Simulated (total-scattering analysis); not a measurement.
# Who sits next to whom in glassy 45SiO₂–40Al₂O₃–15Li₂O (mol %)?

The sample is glassy 45SiO₂–40Al₂O₃–15Li₂O (mol %) at 300 K, 603 atoms in a periodic box. The method: classical molecular dynamics, Morse and Coulomb pair potential with partial charges (Pedone, Malavasi, Menziani, Cormack and Segre, J. Phys. Chem. B 110, 11780 (2006)). The density is 2.81 g/cm³. All curves are averages over 8.0 ps. How it was made: 603 atoms placed at random at 2.41 g/cm³, melted at 3500 K for 8 ps, cooled at 200 K/ps. So fast a quench leaves no time for crystals.

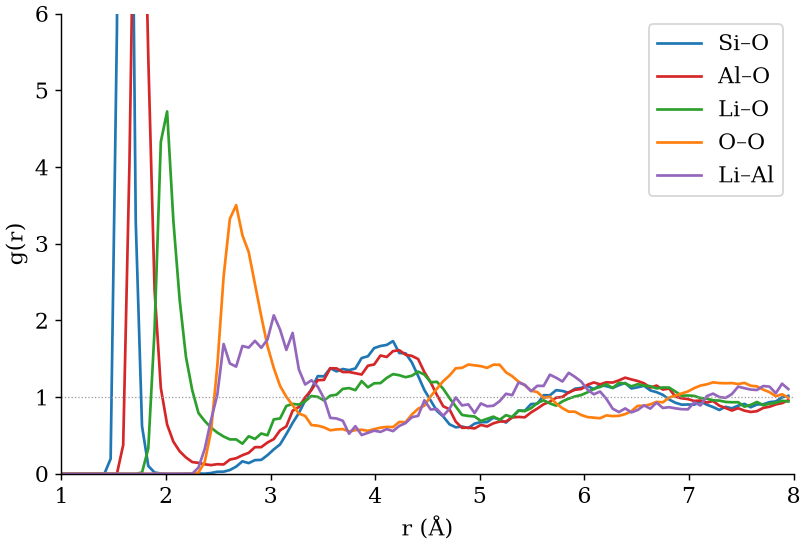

The first peaks of Si–O and Al–O run out of the frame, up to g = 17 and 9.3. The Si–O curve has its first peak at 1.60 Å and its first minimum at 2.06 Å. Counting up to there gives 4.00 O atoms around each Si. Seen from O there are 0.81 Si: the same bonds, shared out over 4.96 times as many atoms. Between this shell and the next g(r) falls to zero, so the count doesn't depend on the exact end. At larger r the curves settle towards 1, since the order is only local. Al–Al, Li–Si, Al–Si and Si–Si are not drawn, to keep the plot readable. Li–Li is left out. O–O, Li–Al, Al–Al, Li–Si, Al–Si and Si–Si pairs mostly aren't bonded: their first peaks are distances between second neighbours. Where g is still large at the end of a shell, the count depends much on where that end is set.

| pair a–b | first peak (Å) | end of the first shell (Å) | g there | b around a | a around b |
| --- | --- | --- | --- | --- | --- |
| Si–O | 1.60 | 2.06 | 0.00 | 4.00 | 0.81 |
| Al–O | 1.74 | 2.44 | 0.12 | 4.31 | 1.52 |
| Li–O | 1.99 | 2.68 | 0.44 | 4.12 | 0.55 |
| O–O | 2.65 | 3.72 | 0.56 | 11.10 | 11.10 |
| Li–Al | 3.02 | 3.98 | 0.54 | 4.41 | 1.68 |
| Al–Al | 3.05 | 3.96 | 0.48 | 5.29 | 5.29 |
| Li–Si | 3.11 | 4.06 | 0.58 | 3.24 | 2.16 |
| Al–Si | 3.12 | 3.56 | 0.43 | 1.84 | 3.21 |
| Si–Si | 3.17 | 3.46 | 0.17 | 1.43 | 1.43 |

Unless a measurement is named, the values are calculated.

Cost of the run (LAMMPS, dynamics of 19627 steps in all, Li16Al42Si24O119, 603 atoms): 64 s of wall time on 1 thread of Arm Neoverse V1, shared host.
